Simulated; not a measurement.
Geometry relaxation of Mg$_{12}$BrO$_{12}$ (part 1 of 3)

- system: Mg$_{12}$BrO$_{12}$ (slab, 25 atoms in the cell)
- method: DFT PBE, scalar-relativistic, plane waves, PAW, PAW set soft_1, spin-polarised

The structure derives from an entry of the Crystallography Open Database. The input holds or restrains some coordinates. Forces given for the steps count only the free coordinates. Figures and captions count atoms from 1; the log counts them from 0 in places.

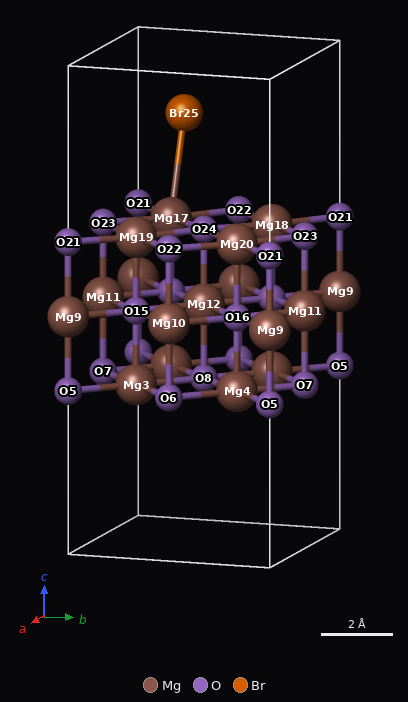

**Figure 1.** The input geometry (ball-and-stick view of the cell of the calculation, with the vacuum cut short, seen slightly off an axis; atoms are numbered from 1 in the order of the input). An atom can appear more than once, as a periodic image.

The input
```yaml
crystal:
  lattice:
    - [6.0171792582, 0.0, 0.0]
    - [0.0, 6.0171792582, 0.0]
    - [0.0, 0.0, 19.7799623436]
  atoms:
    - { symbol: Mg, position: [0.25, 0.25, 0.2022248541] }
    - { symbol: Mg, position: [0.25, 0.75, 0.2022248541] }
    - { symbol: Mg, position: [0.75, 0.25, 0.2022248541] }
    - { symbol: Mg, position: [0.75, 0.75, 0.2022248541] }
    - { symbol: O, position: [0.0, 0.0, 0.2022248541] }
    - { symbol: O, position: [0.0, 0.5, 0.2022248541] }
    - { symbol: O, position: [0.5, 0.0, 0.2022248541] }
    - { symbol: O, position: [0.5, 0.5, 0.2022248541] }
    - { symbol: Mg, position: [0.0, 0.0, 0.3100331119] }
    - { symbol: Mg, position: [0.0, 0.5, 0.3100331119] }
    - { symbol: Mg, position: [0.5, 0.0, 0.3100331119] }
    - { symbol: Mg, position: [0.5, 0.5, 0.3100331119] }
    - { symbol: O, position: [0.25, 0.25, 0.309540924] }
    - { symbol: O, position: [0.25, 0.75, 0.309540924] }
    - { symbol: O, position: [0.75, 0.25, 0.309540924] }
    - { symbol: O, position: [0.75, 0.75, 0.309540924] }
    - { symbol: Mg, position: [0.25, 0.25, 0.4161289122] }
    - { symbol: Mg, position: [0.25, 0.75, 0.4161289122] }
    - { symbol: Mg, position: [0.75, 0.25, 0.4161289122] }
    - { symbol: Mg, position: [0.75, 0.75, 0.4161289122] }
    - { symbol: O, position: [0.0, 0.0, 0.4186035443] }
    - { symbol: O, position: [0.0, 0.5, 0.4186035443] }
    - { symbol: O, position: [0.5, 0.0, 0.4186035443] }
    - { symbol: O, position: [0.5, 0.5, 0.4186035443] }
    - { symbol: Br, position: [0.0625, 0.25, 0.5580629862], spin: 1.0 }
basis:
  ecutwfc: 420
kpoints:
  mp_grid: { grid: [5, 5, 1] }
hamiltonian:
  xc: pbe
  pseudopotentials: { kind: paw, paw: { folder: soft_1 } }
scf:
  occupations: { method: gaussian, width: 0.05 }
output:
  forces: true
  eigenvalues: true
  populations: true
magnetization:
  spin_polarized: true
relax:
  adjacent_minimum: "off"
  f_tol: 0.025
  max_steps: 16
  constraints:
    - { sites: [0, 1, 2, 3, 4, 5, 6, 7, 8, 9, 10, 11, 12, 13, 14, 15, 16, 17, 18, 19, 20, 21, 22, 23] }
    - { sites: [24], fix: xy }
efield:
  axis: 3
  dipole_correction: true
  ramp_width: 0.04
```

Hardware: 8 threads of Arm Neoverse N1, 98 GiB of memory available, shared host.

Command:
```bash
dft run input.yaml --threads 8 --pin off --max-ram 22528MiB --backend cpu --events-out ev --progress --plain --runs-dir out
```

What the program printed
```
Engine: dft, aarch64-unknown-linux-gnu
Pseudopotentials: kind: paw
Pseudopotential: Mg, paw, valence charge 10, recommended cutoff 420 eV (normal), [file]
Pseudopotential: O, paw, valence charge 6, recommended cutoff 420 eV (normal), [file]
Pseudopotential: Br, paw, valence charge 7, recommended cutoff 420 eV (normal), [file]
Functional definition: PBE
  parameter kappa = 0.804
  parameter beta = 0.06672455060314922
  exchange = pbe_x(kappa = kappa, mu = beta*pi^2/3)
  correlation = pbe_c(beta = beta)
Crystal: 25 atoms, lattice volume = 716.162 Å³
Basis set: ecut = 420 eV, 13951 PW (Γ), exchange–correlation on 90×90×270 points (8 copies of the dense FFT grid, shifted against one another)
Bands: 125, of which v1, the nominal top of the filled ones, is band 100 counted from 1 (99 counted from 0)
Symmetry: 2 space group operations
k-points: 9 of 25 (time reversal used)
Non-local potential: Mg, projectors of the file, l = 0: 3, l = 1: 2, l = 2: 1
Non-local potential: O, projectors of the file, l = 0: 2, l = 1: 2, l = 2: 1
Non-local potential: Br, projectors of the file, l = 0: 2, l = 1: 2, l = 2: 2
PAW form: soft (Blöchl's): semilocal exchange-correlation on the pseudo side does not see the compensation charge
PAW one-centre angular grid: Mg, 110 points (default); XC on 64 Gauss nodes
PAW one-centre angular grid: O, 110 points (default); XC on 64 Gauss nodes
PAW one-centre angular grid: Br, 110 points (default); XC on 64 Gauss nodes
Initial density: superposition of atomic densities (neutral atoms: chi_scale 0, normalization atom)
Starting moments: Σ|m| = 1 μB on 1 of 25 sites
Initial wavefunctions: pseudopotential atomic-orbital guess
Functional: x = pbe(κ = 0.804, μ = 0.2195149727645171), c = pbe(β = 0.06672455060314922)
SCF iter   1: F=—  HF=-32731.933147 eV  |F-HF|=—  |Δ(HF+E_count)|=         —  Δρ=4.99e-2 (↑4.94e-2 ↓4.99e-2)  dr2=8.33e1  dr2_m=9.64e-2  M=1.000 μB ∫|m|=1.044 μB  β_m=0.30  ethr=3.10e-3  p=-0.000 e·Å  D=-5.75e-6 V/Å  ΔV_dip=0.00 eV  dr2_dipole=5.53e-3  V_vac-E_F(+/−)=7.74/7.74 eV  ⟨swp⟩=7.7  Hψ=10064  notcnv=0  defer=159
efield: sawtooth ramp at fractional position 0.8601 (placed from the atoms, in the widest stretch of the axis that holds none; the zero of the levels goes with the place), width 0.0400; the density the first Hamiltonian is built on has a dipole p = -0.000 e·Å; the dipole correction subtracts the counter field D = -5.75e-6 V/Å, which shifts the + side's vacuum level by +0.00 eV against the − side's; the planar-averaged density in the ramp window peaks in size at 9.1e-6 e/Å³
preconditioner: auto → LDOS  [metal: Δε(μ)=0.039 eV  Ē_g=12.358 eV  σ=0.050 eV  W_gap=0.42  n_scr=128 (ndim 8)  ℏωp=12.3 eV  f_vac=0.547  D(μ)=7.53/eV (n_scr^D=28)]
spin=Collinear: LDOS preconditioning applied to the charge; magnetization (m = ρ↑ − ρ↓) channel mixes plain (no charge-response kernel on spin).
SCF iter   2: F=—  HF=-32709.841371 eV  |F-HF|=—  |Δ(HF+E_count)|=    2.21e1  Δρ=1.48e-2 (↑1.43e-2 ↓1.48e-2)  dr2=9.03e0  dr2_m=4.04e-2  M=1.000 μB ∫|m|=1.028 μB  β_m=0.30  ethr=3.10e-3  p=-0.502 e·Å  D=-1.27e-1 V/Å  ΔV_dip=2.51 eV  dr2_dipole=1.72e-1  V_vac-E_F(+/−)=7.58/5.07 eV  ⟨swp⟩=4.0  Hψ=4454  notcnv=0  defer=332  κ⁻¹=1.0e0(r=1)
SCF iter   3: F=—  HF=-32708.495690 eV  |F-HF|=—  |Δ(HF+E_count)|=    1.35e0  Δρ=1.01e-2 (↑1.01e-2 ↓9.97e-3)  dr2=3.43e0  dr2_m=1.20e-2  M=1.000 μB ∫|m|=1.025 μB  β_m=0.30  ethr=3.10e-3  p=-0.655 e·Å  D=-1.65e-1 V/Å  ΔV_dip=3.27 eV  dr2_dipole=2.58e-1  V_vac-E_F(+/−)=7.45/4.17 eV  ⟨swp⟩=2.8  Hψ=2819  notcnv=0  defer=349  κ⁻¹=1.4e-2(r=2)
SCF iter   4: F=—  HF=-32708.017034 eV  |F-HF|=—  |Δ(HF+E_count)|=   4.79e-1  Δρ=4.91e-3 (↑4.19e-3 ↓4.91e-3)  dr2=6.65e-1  dr2_m=4.37e-2  M=1.000 μB ∫|m|=1.023 μB  β_m=0.30  ethr=1.72e-3  p=-0.589 e·Å  D=-1.49e-1 V/Å  ΔV_dip=2.94 eV  dr2_dipole=6.84e-2  V_vac-E_F(+/−)=7.21/4.27 eV  ⟨swp⟩=2.8  Hψ=2879  notcnv=0  defer=351  κ⁻¹=2.4e-3(r=3)
SCF iter   5: F=—  HF=-32708.001156 eV  |F-HF|=—  |Δ(HF+E_count)|=   1.59e-2  Δρ=3.38e-3 (↑3.38e-3 ↓1.68e-3)  dr2=2.71e-1  dr2_m=1.67e-2  M=1.000 μB ∫|m|=1.028 μB  β_m=0.30  ethr=3.34e-4  p=-0.530 e·Å  D=-1.34e-1 V/Å  ΔV_dip=2.65 eV  dr2_dipole=2.02e-2  V_vac-E_F(+/−)=7.10/4.45 eV  ⟨swp⟩=2.3  Hψ=3058  notcnv=0  defer=355  κ⁻¹=1.9e-3(r=4)
SCF iter   6: F=—  HF=-32708.005987 eV  |F-HF|=—  |Δ(HF+E_count)|=   4.83e-3  Δρ=3.04e-3 (↑3.04e-3 ↓1.94e-3)  dr2=1.22e-1  dr2_m=2.24e-2  M=1.000 μB ∫|m|=1.026 μB  β_m=0.30  ethr=1.36e-4  p=-0.496 e·Å  D=-1.25e-1 V/Å  ΔV_dip=2.48 eV  dr2_dipole=7.73e-4  V_vac-E_F(+/−)=7.03/4.54 eV  ⟨swp⟩=2.2  Hψ=2013  notcnv=0  defer=355  κ⁻¹=4.9e-4(r=5)
SCF iter   7: F=—  HF=-32708.016937 eV  |F-HF|=—  |Δ(HF+E_count)|=   1.10e-2  Δρ=2.39e-3 (↑2.39e-3 ↓1.32e-3)  dr2=5.98e-2  dr2_m=1.78e-2  M=0.999 μB ∫|m|=1.031 μB  β_m=0.30  ethr=6.12e-5  p=-0.481 e·Å  D=-1.21e-1 V/Å  ΔV_dip=2.40 eV  dr2_dipole=2.20e-4  V_vac-E_F(+/−)=7.00/4.60 eV  ⟨swp⟩=2.7  Hψ=2550  notcnv=0  defer=355  κ⁻¹=5.1e-5(r=6)
SCF iter   8: F=—  HF=-32708.026353 eV  |F-HF|=—  |Δ(HF+E_count)|=   9.42e-3  Δρ=2.60e-3 (↑2.30e-3 ↓2.60e-3)  dr2=1.69e-1  dr2_m=2.64e-2  M=0.890 μB ∫|m|=0.924 μB  β_m=0.30  ethr=3.00e-5  p=-0.450 e·Å  D=-1.14e-1 V/Å  ΔV_dip=2.25 eV  dr2_dipole=3.39e-2  V_vac-E_F(+/−)=6.88/4.63 eV  ⟨swp⟩=2.7  Hψ=2882  notcnv=0  defer=355  κ⁻¹=5.1e-5(r=7)
SCF iter   9: F=—  HF=-32708.041991 eV  |F-HF|=—  |Δ(HF+E_count)|=   1.56e-2  Δρ=3.49e-3 (↑1.96e-3 ↓3.49e-3)  dr2=2.95e-1  dr2_m=3.09e-2  M=0.869 μB ∫|m|=0.908 μB  β_m=0.30  ethr=3.00e-5  p=-0.454 e·Å  D=-1.15e-1 V/Å  ΔV_dip=2.27 eV  dr2_dipole=5.73e-2  V_vac-E_F(+/−)=6.90/4.63 eV  ⟨swp⟩=2.2  Hψ=2502  notcnv=0  defer=353  κ⁻¹=8.7e-6(r=8)
SCF iter  10: F=—  HF=-32708.054768 eV  |F-HF|=—  |Δ(HF+E_count)|=   1.28e-2  Δρ=3.43e-3 (↑1.85e-3 ↓3.43e-3)  dr2=3.50e-1  dr2_m=2.36e-2  M=0.861 μB ∫|m|=0.907 μB  β_m=0.30  ethr=3.00e-5  p=-0.462 e·Å  D=-1.17e-1 V/Å  ΔV_dip=2.31 eV  dr2_dipole=6.32e-2  V_vac-E_F(+/−)=6.93/4.62 eV  ⟨swp⟩=1.6  Hψ=2214  notcnv=0  defer=353  κ⁻¹=5.9e-5(r=8)
SCF iter  11: F=—  HF=-32708.117286 eV  |F-HF|=—  |Δ(HF+E_count)|=   6.25e-2  Δρ=4.41e-3 (↑1.35e-3 ↓4.41e-3)  dr2=3.66e-1  dr2_m=2.35e-2  M=0.940 μB ∫|m|=0.992 μB  β_m=1.00  ethr=3.00e-5  p=-0.444 e·Å  D=-1.12e-1 V/Å  ΔV_dip=2.22 eV  dr2_dipole=5.85e-2  V_vac-E_F(+/−)=6.86/4.64 eV  ⟨swp⟩=2.1  Hψ=2898  notcnv=0  defer=352  κ⁻¹=2.5e-5(r=8)
SCF iter  12: F=—  HF=-32708.137672 eV  |F-HF|=—  |Δ(HF+E_count)|=   2.04e-2  Δρ=2.93e-3 (↑2.16e-3 ↓2.93e-3)  dr2=2.41e-1  dr2_m=2.65e-3  M=0.994 μB ∫|m|=1.065 μB  β_m=1.00  ethr=3.00e-5  p=-0.457 e·Å  D=-1.15e-1 V/Å  ΔV_dip=2.28 eV  dr2_dipole=2.51e-2  V_vac-E_F(+/−)=6.87/4.58 eV  ⟨swp⟩=2.0  Hψ=2960  notcnv=0  defer=352  κ⁻¹=6.7e-5(r=8)
SCF iter  13: F=—  HF=-32708.099257 eV  |F-HF|=—  |Δ(HF+E_count)|=   3.84e-2  Δρ=1.96e-3 (↑1.61e-3 ↓1.96e-3)  dr2=1.02e-1  dr2_m=1.22e-3  M=0.998 μB ∫|m|=1.084 μB  β_m=1.00  ethr=3.00e-5  p=-0.484 e·Å  D=-1.22e-1 V/Å  ΔV_dip=2.42 eV  dr2_dipole=5.61e-3  V_vac-E_F(+/−)=6.93/4.51 eV  ⟨swp⟩=2.0  Hψ=2752  notcnv=0  defer=352  κ⁻¹=3.1e-5(r=8)
SCF iter  14: F=—  HF=-32708.091221 eV  |F-HF|=—  |Δ(HF+E_count)|=   8.04e-3  Δρ=1.52e-3 (↑1.39e-3 ↓1.52e-3)  dr2=6.90e-2  dr2_m=2.06e-4  M=0.998 μB ∫|m|=1.089 μB  β_m=1.00  ethr=3.00e-5  p=-0.485 e·Å  D=-1.23e-1 V/Å  ΔV_dip=2.42 eV  dr2_dipole=3.04e-3  V_vac-E_F(+/−)=6.92/4.49 eV  ⟨swp⟩=1.9  Hψ=2536  notcnv=0  defer=352  κ⁻¹=1.1e-4(r=8)
SCF iter  15: F=—  HF=-32708.081712 eV  |F-HF|=—  |Δ(HF+E_count)|=   9.51e-3  Δρ=1.11e-3 (↑1.08e-3 ↓1.11e-3)  dr2=4.48e-2  dr2_m=2.76e-5  M=0.998 μB ∫|m|=1.089 μB  β_m=1.20  ethr=3.00e-5  p=-0.484 e·Å  D=-1.22e-1 V/Å  ΔV_dip=2.42 eV  dr2_dipole=2.67e-3  V_vac-E_F(+/−)=6.91/4.49 eV  ⟨swp⟩=2.0  Hψ=2570  notcnv=0  defer=352
Mixer restart at iter 15: flushing history
spin-set hold released at iteration 15 (site moments contracting): the magnetisation degrees of freedom join the quasi-Newton model from the next iteration; the mixer history was flushed
SCF iter  16: F=—  HF=-32708.074317 eV  |F-HF|=—  |Δ(HF+E_count)|=   7.39e-3  Δρ=7.47e-4 (↑7.45e-4 ↓7.47e-4)  dr2=2.87e-2  dr2_m=3.76e-6  M=0.997 μB ∫|m|=1.089 μB  β_m=0.60  ethr=2.25e-5  p=-0.484 e·Å  D=-1.22e-1 V/Å  ΔV_dip=2.42 eV  dr2_dipole=2.99e-3  V_vac-E_F(+/−)=6.91/4.49 eV  ⟨swp⟩=2.0  Hψ=2334  notcnv=0  defer=352
density mixer auto → msr1: a metal under ldos (density of states about μ 1.20 of a free-electron gas's, 128 screened modes)
SCF iter  17: F=—  HF=-32708.067663 eV  |F-HF|=—  |Δ(HF+E_count)|=   6.65e-3  Δρ=2.89e-4 (↑2.43e-4 ↓2.89e-4)  dr2=7.48e-3  dr2_m=8.09e-5  M=0.999 μB ∫|m|=1.084 μB  β_m=0.80  ethr=1.44e-5  p=-0.484 e·Å  D=-1.22e-1 V/Å  ΔV_dip=2.42 eV  dr2_dipole=1.93e-3  V_vac-E_F(+/−)=6.89/4.47 eV  ⟨swp⟩=2.0  Hψ=2900  notcnv=0  defer=352
SCF iter  18: F=—  HF=-32708.067346 eV  |F-HF|=—  |Δ(HF+E_count)|=   3.17e-4  Δρ=3.34e-4 (↑1.79e-4 ↓3.34e-4)  dr2=1.74e-3  dr2_m=1.40e-4  M=1.000 μB ∫|m|=1.082 μB  β_m=0.73  ethr=3.76e-6  p=-0.495 e·Å  D=-1.25e-1 V/Å  ΔV_dip=2.48 eV  dr2_dipole=1.17e-4  V_vac-E_F(+/−)=6.90/4.42 eV  ⟨swp⟩=2.0  Hψ=2865  notcnv=0  defer=352
SCF iter  19: F=—  HF=-32708.067121 eV  |F-HF|=—  |Δ(HF+E_count)|=   2.26e-4  Δρ=1.91e-4 (↑8.62e-5 ↓1.91e-4)  dr2=3.52e-4  dr2_m=6.72e-5  M=1.000 μB ∫|m|=1.080 μB  β_m=0.83  ethr=8.75e-7  p=-0.494 e·Å  D=-1.25e-1 V/Å  ΔV_dip=2.47 eV  dr2_dipole=1.31e-5  V_vac-E_F(+/−)=6.90/4.43 eV  ⟨swp⟩=2.0  Hψ=2891  notcnv=0  defer=352
SCF iter  20: F=—  HF=-32708.067151 eV  |F-HF|=—  |Δ(HF+E_count)|=   3.06e-5  Δρ=1.25e-4 (↑1.02e-4 ↓1.25e-4)  dr2=2.94e-4  dr2_m=1.68e-5  M=1.000 μB ∫|m|=1.080 μB  β_m=0.72  ethr=1.77e-7  p=-0.500 e·Å  D=-1.26e-1 V/Å  ΔV_dip=2.50 eV  dr2_dipole=2.29e-5  V_vac-E_F(+/−)=6.89/4.40 eV  ⟨swp⟩=2.4  Hψ=3018  notcnv=0  defer=352
SCF iter  21: F=—  HF=-32708.067100 eV  |F-HF|=—  |Δ(HF+E_count)|=   5.18e-5  Δρ=3.44e-5 (↑2.36e-5 ↓3.44e-5)  dr2=3.03e-5  dr2_m=1.19e-6  M=1.000 μB ∫|m|=1.080 μB  β_m=0.70  ethr=1.48e-7  p=-0.496 e·Å  D=-1.25e-1 V/Å  ΔV_dip=2.48 eV  dr2_dipole=4.63e-7  V_vac-E_F(+/−)=6.89/4.41 eV  ⟨swp⟩=2.0  Hψ=2881  notcnv=0  defer=352
SCF iter  22: F=—  HF=-32708.067105 eV  |F-HF|=—  |Δ(HF+E_count)|=   5.77e-6  Δρ=2.05e-5 (↑1.47e-5 ↓2.05e-5)  dr2=9.68e-6  dr2_m=2.47e-7  M=1.000 μB ∫|m|=1.080 μB  β_m=0.68  ethr=7.85e-9  p=-0.497 e·Å  D=-1.26e-1 V/Å  ΔV_dip=2.48 eV  dr2_dipole=7.58e-7  V_vac-E_F(+/−)=6.89/4.41 eV  ⟨swp⟩=24.6  Hψ=14373  notcnv=0
SCF iter  23: F=-32708.067107 eV  HF=-32708.067108 eV  |F-HF|=1.32e-6  |Δ(HF+E_count)|=   2.90e-6  Δρ=1.10e-5 (↑9.13e-6 ↓1.10e-5)  dr2=2.77e-6  dr2_m=5.53e-8  M=1.000 μB ∫|m|=1.080 μB  ethr=4.86e-9  p=-0.496 e·Å  D=-1.25e-1 V/Å  ΔV_dip=2.48 eV  dr2_dipole=1.02e-7  V_vac-E_F(+/−)=6.89/4.41 eV  ⟨swp⟩=9.8  Hψ=8129  notcnv=0
SCF 1 converged in 23 iterations: F = -32708.067107 eV  dr2 = 2.77e-6
  greatest PAW one-centre occupation: 1.000 electrons in one spin orbital (limit 2), on the Mg atom at site 11 (counted from 0), in its partial waves of l = 0
relax step   1: F+E_penalty+E_count = -32708.06710686 eV  Δ(F+E_penalty+E_count) = +0.000e0 eV  max|allowed force component| = 3.185e-1 eV/Å  Δτ_max = 0.0000 Å  (23 SCF iters, dr2 threshold 1.56e-5 eV, accepted)
Initial density: handed on by an earlier stage of this run
Starting moments: Σ|m| = 1 μB on 1 of 25 sites; this step starts from the density that it was given
Initial wavefunctions: those handed on with the density
iter 1 solved again at ethr=5.38e-6 eV; its pass at ethr=3.10e-3 eV (dr2=1.07e-2 eV) is discarded
```

Timing: the PBE relaxation behind this (25 atoms in its input) needed 5.3 min of wall time on 8 threads of Arm Neoverse N1. The machine was shared, and the program was a development build.
